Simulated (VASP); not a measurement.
# BaNi₂P₂ seen along its three axes

BaNi₂P₂, tetragonal, space group I4/mmm (No. 139), with a = 3.897 Å and c = 11.616 Å. This is the relaxed structure, by PBEsol+U in VASP.

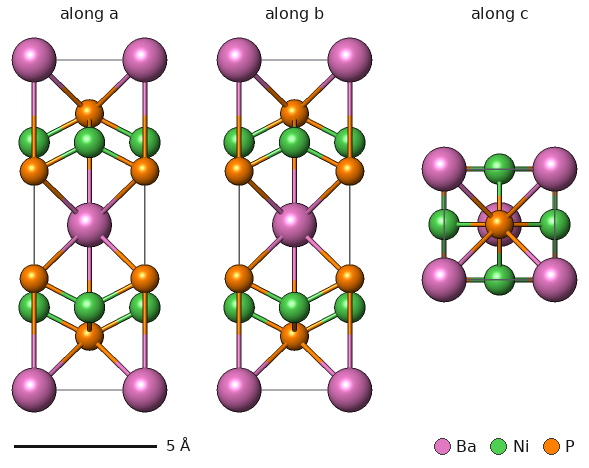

Down c the outline of the cell is a square, 3.90 Å on a side. The other two views show the cell's height c = 11.62 Å.

Atoms that lie behind one another merge in such a view: the 27 balls drawn show at 17 places down a, 17 places down b and 9 places down c.

The run says nothing on whether this crystal structure is the stable one.

The run (VASP, cell relaxation, PBEsol+U, spin-polarised, BaNi2P2, 5 atoms, k-mesh 6×6×6, cutoff 400 eV) took 88 s on 8 MPI ranks of AMD EPYC 7R43 (Zen 3), shared host.
